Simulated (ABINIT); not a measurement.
## Phonon calculation, with input and output: TiSi (part 1 of 2)

- system: TiSi (Cmmm, 2 atoms in the cell)
- method: Kohn-Sham DFT of a periodic cell, LDA, PseudoDojo NC SR LDA v0.4.1 standard, no spin polarisation (ABINIT 10.8.3)

The structure derives from a Materials Project entry.

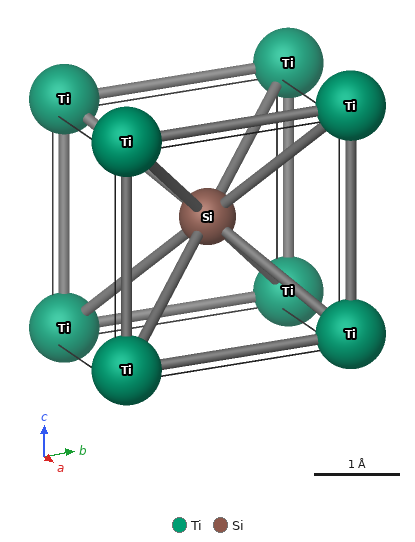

Figure 1. The input geometry (ball-and-stick view of the cell of the calculation, seen slightly off an axis). An atom can appear more than once, as a periodic image.

## Input file
```
# Datasets
ndtset 2

# Pseudopotentials
pp_dirpath "./"
pseudos "Ti.upf, Si.upf"

# Structure
acell 3*1.0 Angstrom
rprim
     3.7440269000     0.0000000000     0.0000000000
     0.0000000000     1.7965267800     2.0505919100
     0.0000000000    -1.7965267800     2.0505919100
ntypat 2
znucl 22 14
natom 2
typat 1 2
chkprim 0
chksymtnons 0
tolsym 1.0e-6
xred
            0.0   0.0507456900   0.0507456900
            1/2   0.5507543100   0.5507543100

# Plane-wave basis
ecut 42.0
ecutsm 0.5

# k points
ngkpt 6 8 8
nshiftk 1
shiftk 0.0 0.0 0.0

# Exchange and correlation
ixc 7

# Bands and occupations
nband 16
occopt 3
tsmear 0.05 eV

# SCF cycle
nstep 80

# Output
prteig 0
prtebands 0
prtwf 0
prtden 0
prtpot 0

# Dataset 1: ground state
kptopt1 1
tolvrs1 1.0e-15
prtwf1 1
tolwfr1 1.0e-14
nbdbuf1 4
nline1 6

# Dataset 2: response at q = 0 to atomic displacements
rfphon2 1
rfatpol2 1 2
rfdir2 1 1 1
getwfk2 1
kptopt2 2
nqpt2 1
qpt2 0.0 0.0 0.0
tolvrs2 1.0e-10
```

## File mrgddb.in
```
merged_DDB
TiSi
2
runo_DS1_DDB
runo_DS2_DDB
```

## File anaddb.abi
```
ddb_filepath "merged_DDB"
output_file "anaddb.abo"
outdata_prefix "ana"
asr 1
chneut 0
dipdip 0
dieflag 0
enunit 0
eivec 1
nph1l 1
qph1l 0.0 0.0 0.0 1.0
```

Run on 4 threads of Intel Xeon (Granite Rapids), 32 GiB of memory available, shared host.

Launch command:
```bash
mpirun --bind-to none -np 4 abinit run.abi > log 2>&1
mrgddb < mrgddb.in > mrgddb.log 2>&1
anaddb anaddb.abi > anaddb.log 2>&1
```

## Output
```
.Version 10.8.3 of ABINIT
 DATASET    1 : space group Am m 2 (# 38); Bravais oC (1-face-center ortho.)
================================================================================
 Values of the parameters that define the memory need for DATASET  1.
     intxc =       0    ionmov =       0      iscf =       7    lmnmax =       6
     lnmax =       6     mgfft =      45  mpssoang =       3    mqgrid =    3001
     natom =       2  nloc_mem =       1    nspden =       1   nspinor =       1
    nsppol =       1      nsym =       4    n1xccc =    2501    ntypat =       2
    occopt =       3   xclevel =       1
       mpw =        2439          nfft =       46080          nkpt =          84
================================================================================
================================================================================

 DATASET    2 : space group Am m 2 (# 38); Bravais oC (1-face-center ortho.)
================================================================================
 Values of the parameters that define the memory need for DATASET  2 (RF).
     intxc =       0      iscf =       7    lmnmax =       6     lnmax =       6
     mgfft =      45  mpssoang =       3    mqgrid =    3001     natom =       2
  nloc_mem =       1    nspden =       1   nspinor =       1    nsppol =       1
      nsym =       4    n1xccc =    2501    ntypat =       2    occopt =       3
   xclevel =       1
      nfft =       46080          nkpt =         196
================================================================================
================================================================================

--------------------------------------------------------------------------------
------------- Echo of variables that govern the present computation ------------
--------------------------------------------------------------------------------
 -outvars: echo values of preprocessed input variables --------
            acell      1.8897261259E+00  1.8897261259E+00  1.8897261259E+00 Bohr
              amu      4.78800000E+01  2.80855000E+01
          chkprim           0
      chksymtnons           0
             ecut      4.20000000E+01 Hartree
           ecutsm      5.00000000E-01 Hartree
           getwfk1          0
           getwfk2          1
                       outvar_i_n : Printing only first  50 k-points.
              ixc           7
           jdtset        1    2
                       outvar_i_n : Printing only first  50 k-points.
           kptopt1          1
           kptopt2          2
         kptrlatt        6    0    0      0    8    0      0    0    8
          kptrlen      4.12149174E+01
            natom           2
            nband1         16
            nband2         16
           nbdbuf1          4
           nbdbuf2          2
           ndtset           2
            ngfft          45      32      32
             nkpt1         84
             nkpt2        196
            nline1          6
            nline2          4
             nqpt1          0
             nqpt2          1
            nstep          80
             nsym           4
           ntypat           2
                       prtocc : prtvol=0, do not print more k-points.
                       prtocc : prtvol=0, do not print more k-points.
           occopt           3
        optdriver1          0
        optdriver2          1
           prtden           0
        prtebands           0
           prteig           0
            prtwf1          1
            prtwf2          0
           rfphon1          0
           rfphon2          1
            rprim      3.7440269000E+00  0.0000000000E+00  0.0000000000E+00
                       0.0000000000E+00  1.7965267800E+00  2.0505919100E+00
                       0.0000000000E+00 -1.7965267800E+00  2.0505919100E+00
          spgroup          38
           tolsym      1.00000000E-06
           tolvrs1     1.00000000E-15
           tolvrs2     1.00000000E-10
           tolwfr1     1.00000000E-14
           tolwfr2     0.00000000E+00
           tsmear      1.83746611E-03 Hartree
            typat      1  2
                       outvars : Printing only first  50 k-points.
           xangst      0.0000000000E+00  6.7292570776E-19  2.0811740276E-01
                       1.8720134500E+00  3.4132814590E-17  2.2587446650E+00
            xcart      0.0000000000E+00  1.2716452907E-18  3.9328489326E-01
                       3.5375927245E+00  6.4501671481E-17  4.2684088051E+00
             xred      0.0000000000E+00  5.0745690000E-02  5.0745690000E-02
                       5.0000000000E-01  5.5075431000E-01  5.5075431000E-01
            znucl       22.00000   14.00000

================================================================================

 chkinp: Checking input parameters for consistency, jdtset=   1.

 chkinp: Checking input parameters for consistency, jdtset=   2.

================================================================================
== DATASET  1 ==================================================================

--- !DatasetInfo
iteration_state: {dtset: 1, }
dimensions: {natom: 2, nkpt: 84, mband: 16, nsppol: 1, nspinor: 1, nspden: 1, mpw: 2439, }
cutoff_energies: {ecut:  42.0, pawecutdg:  -1.0, }
electrons: {nelect:   1.60000000E+01, charge:   0.00000000E+00, occopt:   3.00000000E+00, tsmear:   1.83746611E-03, }
meta: {optdriver: 0, ionmov: 0, optcell: 0, iscf: 7, paral_kgb: 0, }
...

 Exchange-correlation functional for the present dataset will be:
  LDA: Perdew-Wang 92 LSD fit to Ceperley-Alder data - ixc=7
  J.P.Perdew and Y.Wang, PRB 45, 13244 (1992)

 Real(R)+Recip(G) space primitive vectors, cartesian coordinates (Bohr,Bohr^-1):
 R(1)=  7.0751854  0.0000000  0.0000000  G(1)=  0.1413391  0.0000000  0.0000000
 R(2)=  0.0000000  3.3949436  3.8750571  G(2)=  0.0000000  0.1472779  0.1290304
 R(3)=  0.0000000 -3.3949436  3.8750571  G(3)=  0.0000000 -0.1472779  0.1290304
 Unit cell volume ucvol=  1.8615662E+02 bohr^3
 Angles (23,13,12)=  8.24433044E+01  9.00000000E+01  9.00000000E+01 degrees

 getcut: wavevector=  0.0000  0.0000  0.0000  ngfft=  45  32  32
         ecut(hartree)=     42.000   => boxcut(ratio)=   2.12914

--- Pseudopotential description ------------------------------------------------
- pspini: atom type   1  psp file is ./Ti.upf
  22.00000  12.00000  180309                  znucl, zion, pspdat
12 -1012 2 -1 1568                            pspcod,pspxc,lmax,lloc,mmax
     nproj     2     2     2

- pspini: atom type   2  psp file is ./Si.upf
  14.00000   4.00000  180309                  znucl, zion, pspdat
12 -1012 2 -1 1510                            pspcod,pspxc,lmax,lloc,mmax
     nproj     2     2     2

   3.44218747E+02                                ecore*ucvol(ha*bohr**3)
--------------------------------------------------------------------------------

================================================================================

--- !BeginCycle
iteration_state: {dtset: 1, }
solver: {iscf: 7, nstep: 80, nline: 6, wfoptalg: 0, }
tolerances: {tolwfr: 1.00E-14, tolvrs: 1.00E-15, }
...

     iter   Etot(hartree)      deltaE(h)  residm     vres2
 ETOT  1  -63.623709145663    -6.362E+01 4.197E-02 3.589E+01
 ETOT  2  -63.650348208030    -2.664E-02 2.815E-05 2.297E+01
 ETOT  3  -63.653258785301    -2.911E-03 1.609E-04 1.041E+01
 ETOT  4  -63.654805428013    -1.547E-03 2.213E-05 9.821E-03
 ETOT  5  -63.654807618627    -2.191E-06 1.988E-07 5.420E-04
 ETOT  6  -63.654807728607    -1.100E-07 6.187E-09 4.045E-06
 ETOT  7  -63.654807729469    -8.623E-10 3.786E-10 3.137E-07
 ETOT  8  -63.654807729568    -9.924E-11 2.552E-11 1.824E-09
 ETOT  9  -63.654807729570    -1.322E-12 4.678E-14 1.682E-11
 ETOT 10  -63.654807729569     2.416E-13 9.186E-15 1.102E-12
 ETOT 11  -63.654807729571    -2.153E-12 9.261E-15 1.403E-14
 ETOT 12  -63.654807729569     1.968E-12 9.274E-15 1.042E-16

 At SCF step   12  max residual=  9.27E-15 < tolwfr=  1.00E-14 AND vres2   =  1.04E-16 < tolvrs=  1.00E-15 =>converged.

 Cartesian components of stress tensor (hartree/bohr^3)
  sigma(1 1)= -2.84776345E-05  sigma(3 2)=  0.00000000E+00
  sigma(2 2)= -2.98480541E-06  sigma(3 1)=  0.00000000E+00
  sigma(3 3)=  6.63390020E-05  sigma(2 1)=  0.00000000E+00

--- !ResultsGS
iteration_state: {dtset: 1, }
comment   : Summary of ground state results
lattice_vectors:
- [  7.0751854,   0.0000000,   0.0000000, ]
- [  0.0000000,   3.3949436,   3.8750571, ]
- [  0.0000000,  -3.3949436,   3.8750571, ]
lattice_lengths: [   7.07519,    5.15186,    5.15186, ]
lattice_angles: [ 82.443,  90.000,  90.000, ] # degrees, (23, 13, 12)
lattice_volume:   1.8615662E+02
convergence: {deltae:  1.968E-12, res2:  1.042E-16, residm:  9.274E-15, diffor: null, }
etotal    :  -6.36548077E+01
entropy   :   0.00000000E+00
fermie    :   4.02478228E-01
cartesian_stress_tensor: # hartree/bohr^3
- [ -2.84776345E-05,   0.00000000E+00,   0.00000000E+00, ]
- [  0.00000000E+00,  -2.98480541E-06,   0.00000000E+00, ]
- [  0.00000000E+00,   0.00000000E+00,   6.63390020E-05, ]
pressure_GPa:  -3.4203E-01
xred      :
- [  0.0000E+00,   5.0746E-02,   5.0746E-02, Ti]
- [  5.0000E-01,   5.5075E-01,   5.5075E-01, Si]
cartesian_forces: # hartree/bohr
- [ -0.00000000E+00,  -2.27305384E-23,   8.48250941E-07, ]
- [ -0.00000000E+00,   2.27305384E-23,  -8.48250941E-07, ]
force_length_stats: {min:   8.48250941E-07, max:   8.48250941E-07, mean:   8.48250941E-07, }
...

 Integrated electronic density in atomic spheres:
 ------------------------------------------------
 Atom  Sphere_radius  Integrated_density
    1        2.00000          9.65495578
    2        2.00000          1.79234756
================================================================================

 ----iterations are completed or convergence reached----

 Mean square residual over all n,k,spin=   17.219E-16; max=  92.740E-16
 reduced coordinates (array xred) for    2 atoms
       0.000000000000      0.050745690000      0.050745690000
       0.500000000000      0.550754310000      0.550754310000
 rms dE/dt=  2.6840E-06; max dE/dt=  3.3192E-06; dE/dt below (all hartree)
    1       0.000000000000     -0.000003254836     -0.000003254836
    2       0.000000000000      0.000003319206      0.000003319206

 cartesian coordinates (angstrom) at end:
    1      0.00000000000000     0.00000000000000     0.20811740276274
    2      1.87201345000000     0.00000000000000     2.25874466496726

 cartesian forces (hartree/bohr) at end:
    1     -0.00000000000000    -0.00000000000000     0.00000084825094
    2     -0.00000000000000     0.00000000000000    -0.00000084825094
 frms,max,avg= 4.8973791E-07 8.4825094E-07   0.000E+00  0.000E+00 -8.306E-09 h/b

 cartesian forces (eV/Angstrom) at end:
    1     -0.00000000000000    -0.00000000000000     0.00004361881715
    2     -0.00000000000000     0.00000000000000    -0.00004361881715
 frms,max,avg= 2.5183336E-05 4.3618817E-05   0.000E+00  0.000E+00 -4.271E-07 e/A
 length scales=  1.889726125908  1.889726125908  1.889726125908 bohr
              =  1.000000000000  1.000000000000  1.000000000000 angstroms
 Fermi (or HOMO) energy (hartree) =   0.40248   Average Vxc (hartree)=  -0.44651
 Eigenvalues (hartree) for nkpt=  84  k points:
 kpt#   1, nband= 16, wtk=  0.00260, kpt=  0.0000  0.0000  0.0000 (reduced coord)
  -1.65771   -0.80278   -0.78492   -0.78121   -0.04145    0.30590    0.33950    0.35298
   0.46673    0.48914    0.51671    0.60425    0.62944    0.64952    0.71646    0.88324
      occupation numbers for kpt#   1
   2.00000    2.00000    2.00000    2.00000    2.00000    2.00000    2.00000    2.00000
   0.00000    0.00000    0.00000    0.00000    0.00000    0.00000    0.00000    0.00000
 prteigrs : prtvol=0 or 1, do not print more k-points.

--- !EnergyTerms
iteration_state     : {dtset: 1, }
comment             : Components of total free energy in Hartree
kinetic             :  2.53749430497313E+01
hartree             :  1.46879009162719E+01
xc                  : -1.03183202187146E+01
Ewald energy        : -4.59090219856566E+01
psp_core            :  1.84908138198717E+00
local_psp           : -5.02340517548731E+01
non_local_psp       :  8.95006692334619E-01
internal            : -6.36544619189192E+01
'-kT*entropy'       : -3.45810650255236E-04
total_energy        : -6.36548077295695E+01
total_energy_eV     : -1.73213555954297E+03
band_energy         : -6.07599998038104E+00
...

 Cartesian components of stress tensor (hartree/bohr^3)
  sigma(1 1)= -2.84776345E-05  sigma(3 2)=  0.00000000E+00
  sigma(2 2)= -2.98480541E-06  sigma(3 1)=  0.00000000E+00
  sigma(3 3)=  6.63390020E-05  sigma(2 1)=  0.00000000E+00

-Cartesian components of stress tensor (GPa)         [Pressure= -3.4203E-01 GPa]
- sigma(1 1)= -8.37840933E-01  sigma(3 2)=  0.00000000E+00
- sigma(2 2)= -8.78160070E-02  sigma(3 1)=  0.00000000E+00
- sigma(3 3)=  1.95176082E+00  sigma(2 1)=  0.00000000E+00

================================================================================
== DATASET  2 ==================================================================

--- !DatasetInfo
iteration_state: {dtset: 2, }
dimensions: {natom: 2, nkpt: 196, mband: 16, nsppol: 1, nspinor: 1, nspden: 1, mpw: 2439, }
cutoff_energies: {ecut:  42.0, pawecutdg:  -1.0, }
electrons: {nelect:   1.60000000E+01, charge:   0.00000000E+00, occopt:   3.00000000E+00, tsmear:   1.83746611E-03, }
meta: {optdriver: 1, rfphon: 1, }
...
```

The LDA phonon run behind this took 1.8 min of wall time on 4 MPI ranks of Intel Xeon 6975P-C (Granite Rapids). The machine was shared with other jobs.
